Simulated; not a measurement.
# Density of states and valence spectrum of Cu₃Au

Auricupride (Cu₃Au) (space group Pm3̄m, No. 221), a = 3.740 Å. Calculated with the PBE functional and spin–orbit coupling (a plane-wave cutoff of 420 eV and 10 × 10 × 10 k-points); the density of states was taken on 16 × 16 × 16 k-points. Each shell's density of states is weighted with its atomic cross section and broadened (Gaussian of 0.35 eV, Lorentzian of 0.05 eV growing by 0.08 eV per eV of depth).

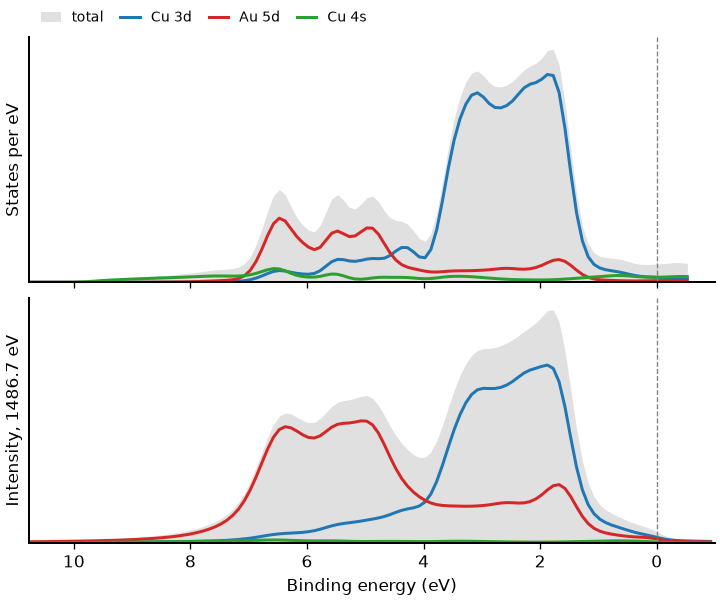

Of the filled states in the plot 22 % are Au 5d, but they give 49 % of the intensity that these states yield at 1486.7 eV, since their cross section per electron is the larger one. In the plot the spectrum peaks at 1.8 eV (Cu 3d, 75 %), 5.0 eV (Au 5d, 83 %) and 6.4 eV (Au 5d, 90 %).

The levels are Kohn–Sham ones, so measured peaks can lie elsewhere, and satellites and background are missing. PBE puts filled localised shells such as Au 5d too close to the Fermi level.

The run (SCF, bands and DOS, PBE, spin-orbit, Cu3Au, 4 atoms, k-mesh 10×10×10, cutoff 420 eV, dense mesh 16×16×16) took 72 s on 4 threads of Intel Xeon at 2.60GHz (Ice Lake), shared host.
